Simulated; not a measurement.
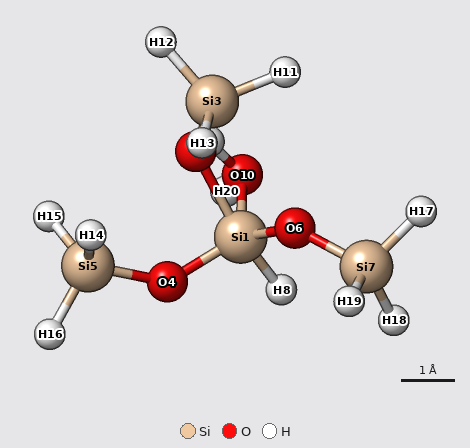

The structure (ball-and-stick view, seen at a tilt; atoms are numbered from 1 in the order of the input). Bond lengths as drawn: H–O 0.96 to 1.27 Å, H–Si 1.48 to 1.49 Å and O–Si 1.64 to 1.90 Å.

# Single-point calculation, with input and output: Si4H12O4

The run: single-point calculation of Si4H12O4. Method and program: RKS PBE0-D4/def2-TZVPP.

The geometry is a transition state. The reaction was set up to form Si1–O10 and O2–H9 and to break Si1–O2 and H9–O10 (atoms counted from 1 in the order of the input); sticks are drawn by distance alone. The geometry comes from this level: PBE0-D4/def2-TZVP.

The program's output:
```
Functional definition: PBE0
  name "PBE0"
  cite "Adamo & Barone, J. Chem. Phys. 110, 6158 (1999) doi:10.1063/1.478522"
  cite "Perdew, Burke & Ernzerhof, Phys. Rev. Lett. 77, 3865 (1996) doi:10.1103/PhysRevLett.77.3865"
  parent pbe
  parameter a = 0.25
  parameter kappa = 0.804
  parameter beta = 0.06672455060314922
  exchange = (1 - a)*pbe_x(kappa = kappa, mu = beta*pi^2/3) + a*exact_x
  correlation = pbe_c(beta = beta)
2476 factors; their error is unknown
mean field evaluation 1: about -39869.5911 eV, gradient 9.2e1 eV
mean field evaluation 2: about -39847.1543 eV, gradient 1.4e2 eV
mean field evaluation 4: about -39882.4995 eV, gradient 8.0e0 eV
mean field evaluation 8: about -39882.5919 eV, gradient 4.3e-1 eV
mean field evaluation 16: about -39882.6746 eV, gradient 2.7e-4 eV
mean field -39882.67462448 eV, -1465.6612590018 hartree, gradient 3.5e-5 eV, S^2 0.000000; 0 other end points of the search recorded, 0 dependent functions left out
reference -39882.67467188 eV, -1465.6612607437 hartree; 50, 50 occupied and 410, 410 virtual orbitals, 2476 factors
Total energy: -39883.22080082 eV, -1465.6813306122 hartree
```

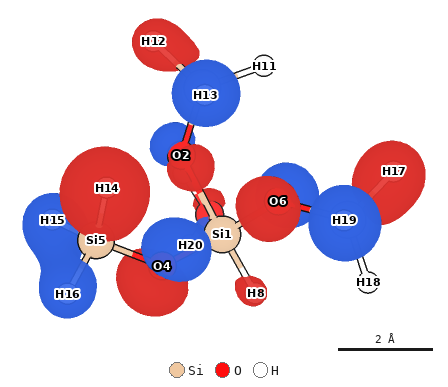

One frontier orbital at ±0.1 Å⁻³ᐟ² (blue and red are the two phases), seen face on. The HOMO−1, at −8.75 eV. Its weight (Hirshfeld) is mainly on O4 (20 %), Si5 (15 %), O6 (10 %) and H14 (10 %).

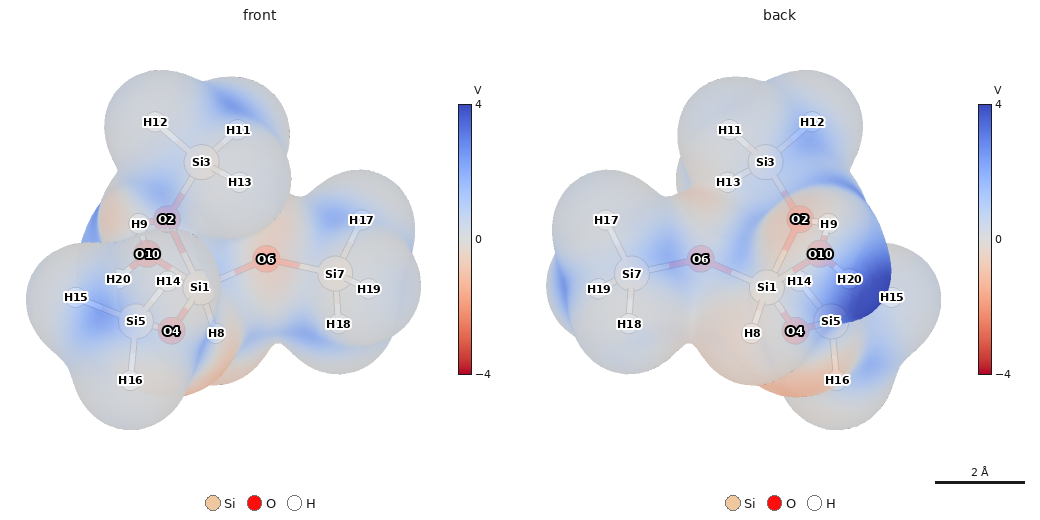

The molecular electrostatic potential painted on the density surface at 0.004 e/bohr³, seen at a tilt and from behind; the colour scale runs from red (negative) to blue (positive). A positive charge is drawn to the negative regions and a negative charge to the positive ones.

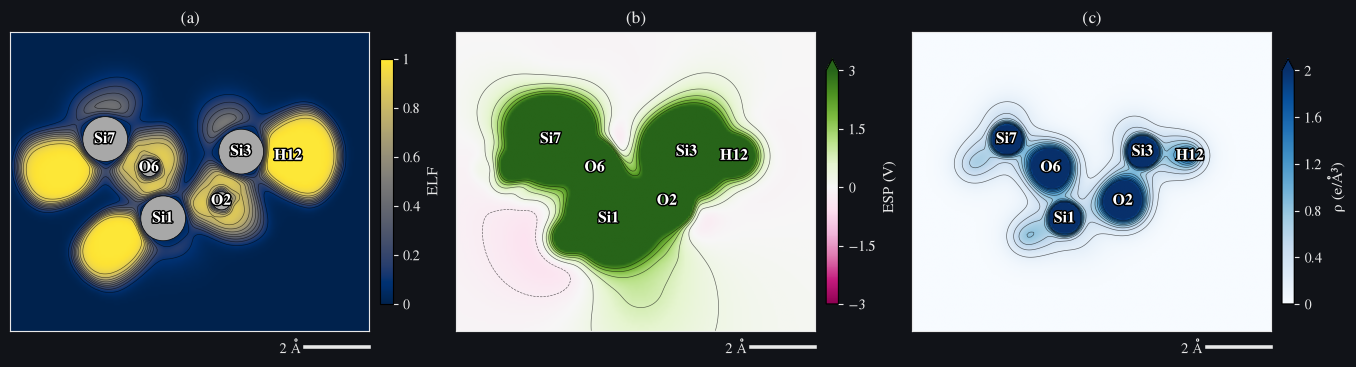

(a) ELF; (b) molecular electrostatic potential; (c) total electron density on the plane of atoms O2, Si1 and O6. Grey discs, where drawn, cover atomic cores. Atoms in the plane: Si, O and H. Si–H (1.49 Å): ρ is about 0.83 e/Å³ halfway; the ELF climbs to about 1 towards the hydrogen, as it does in any bond to H.

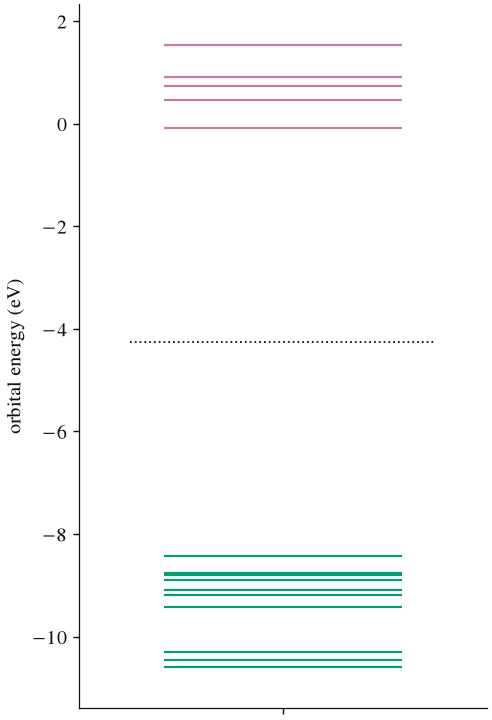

Orbital energies near the frontier; the dotted line parts filled from empty levels, and levels within 0.02 eV of each other stand side by side. Highest filled −8.43 eV, lowest empty −0.09 eV, 8.34 eV apart.

This output came from the following input.

Input file:
```yaml
crystal:
  periodic: [false, false, false]
  atoms:
    - {symbol: Si, position_ang: [-0.902326, 0.234547, 0.431382]}
    - {symbol: O, position_ang: [0.003540, 0.395742, -1.230418]}
    - {symbol: Si, position_ang: [1.083657, -0.652076, -1.922101]}
    - {symbol: O, position_ang: [-0.147286, 1.559594, 1.025167]}
    - {symbol: Si, position_ang: [1.058969, 2.556475, 0.524507]}
    - {symbol: O, position_ang: [-0.205205, -1.243469, 0.624379]}
    - {symbol: Si, position_ang: [-0.303363, -2.514696, 1.658848]}
    - {symbol: H, position_ang: [-1.993411, 0.124349, 1.442067]}
    - {symbol: H, position_ang: [-1.203526, 0.656646, -1.523366]}
    - {symbol: O, position_ang: [-2.143601, 0.545822, -0.887849]}
    - {symbol: H, position_ang: [0.454857, -1.965505, -2.213891]}
    - {symbol: H, position_ang: [1.518734, -0.035488, -3.202361]}
    - {symbol: H, position_ang: [2.257357, -0.833858, -1.036766]}
    - {symbol: H, position_ang: [2.280872, 1.800169, 0.148699]}
    - {symbol: H, position_ang: [0.616232, 3.376847, -0.633579]}
    - {symbol: H, position_ang: [1.376800, 3.458045, 1.659522]}
    - {symbol: H, position_ang: [-0.524789, -3.749693, 0.865338]}
    - {symbol: H, position_ang: [-1.421622, -2.335066, 2.620223]}
    - {symbol: H, position_ang: [0.975998, -2.629799, 2.402545]}
    - {symbol: H, position_ang: [-2.781986, 1.251515, -0.752445]}
basis:
  gaussian: {orbitals: def2-TZVPP}
hamiltonian: {xc: pbe0, dispersion: d4}
output: {orbitals: {seedname: orbitals}}
```

Run as:
```bash
dft run in.yaml --threads 4 --pin off --events-out ev --progress --plain --max-ram 63488MiB --backend cuda --devices 0, --max-vram 37GiB
```

Summary:

- outcome: converged
- total energy: −39883.2208 eV
- mean-field energy: −39882.6747 eV
- dispersion energy: −0.5461 eV
- SCF solution under orbital rotations: stable
- HOMO: −8.43 eV
- LUMO: −0.09 eV
- hardware: 4 CPU threads and a GPU, shared host
- wall time: 4.1 s (CPU time 4.3 s)
- peak memory: 0.94 GiB

Hardware used: one NVIDIA H100 GPU, with 4 threads of AMD EPYC 7R13. The machine and GPU were shared with other jobs. The program was a development build.
